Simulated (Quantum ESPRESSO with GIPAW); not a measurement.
# Parts of the ¹⁷O shielding in CaSeO₃

CaSeO₃, orthorhombic, space group Pnma (No. 62). Shieldings were computed by the GIPAW method with PBEsol in Quantum ESPRESSO, after the atoms had been relaxed in the given cell. The method adds up four parts: the currents of the core electrons, of the valence electrons as smooth waves, and two corrections for what these waves miss close to the nucleus, one diamagnetic and one paramagnetic.

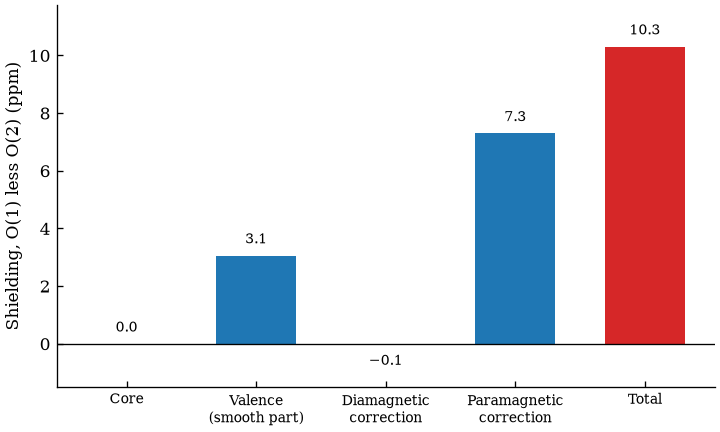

| site | neighbours | core | valence | diamagnetic corr. | paramagnetic corr. | shielding (ppm) |
| --- | --- | --- | --- | --- | --- | --- |
| O(2) | one Se and two Ca at 1.73 to 2.41 Å | 270.5 | −17.1 | 17.1 | −317.3 | −46.8 |
| O(1) | one Se and two Ca at 1.73 to 2.41 Å | 270.5 | −14.1 | 17.0 | −310.0 | −36.5 |

O(1) is shielded by 10.3 ppm more than O(2). Most of this, 7.3 ppm, comes from the paramagnetic correction. The core part is that of the free atom and so the same on both. The paramagnetic part depends on how easily the field mixes filled with empty states around the atom, which is where neighbours and bonds tell. The structure is taken as given: this run doesn't tell whether it is the form that the compound takes at room conditions.

Measured cost of this study's runs, whether or not they are used above (PBEsol, CaSeO3, 20 atoms, k-mesh 3×2×4, cutoff 65 Ry), all on 4 MPI ranks of Arm Neoverse V1, shared host:

| program | run | wall time |
| --- | --- | --- |
| Quantum ESPRESSO | SCF | 4.4 min |
| Quantum ESPRESSO's gipaw.x | NMR shieldings | 42 min |

Each time is that of one step. Some steps read the files of earlier runs, which need not all be listed here.

[This study's Quantum ESPRESSO runs used a patched development version (8.0dev).]
